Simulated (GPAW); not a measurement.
# Bands of KBr along high-symmetry lines

KBr, cubic, space group Fm3̄m (No. 225), a = 6.600 Å. The bands below were computed with PBE in GPAW (a plane-wave cutoff of 450 eV). Dots are the computed points. Zero is the top of the valence band.

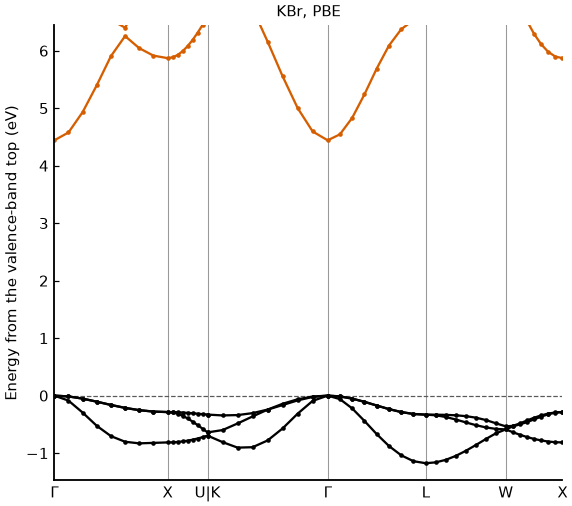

Both band edges lie at Γ on this path. The smallest gap on the path, 4.44 eV, is a vertical one to within 0.01 eV. The top valence bands (3 of them) reach down to −1.2 eV. Gaps from PBE tend to fall short of measured ones, often by a third or more. Spin–orbit coupling isn't included.

| point | highest filled (eV) | lowest empty (eV) | difference (eV) |
| --- | --- | --- | --- |
| Γ | 0.00 | 4.44 | 4.44 |
| X | −0.29 | 5.87 | 6.16 |
| U | −0.33 | 6.59 | 6.92 |
| K | −0.33 | 6.59 | 6.92 |
| L | −0.33 | 6.59 | 6.92 |
| W | −0.53 | 7.39 | 7.92 |

Some of these levels lie outside the frame of the plot.

Wall times in the study that this comes from, which may hold more runs than are used here (GPAW, PBE, KBr, 2 atoms, cutoff 450 eV), all on 4 MPI ranks of Intel Xeon Platinum 8259CL at 2.50GHz (Skylake/Cascade Lake), shared host:

| run | k-mesh | wall time |
| --- | --- | --- |
| SCF | 6×6×6 | 9.5 s |
| bands | – | 11 s |

Each time is that of one step. Some steps read the files of earlier runs, which need not all be listed here.
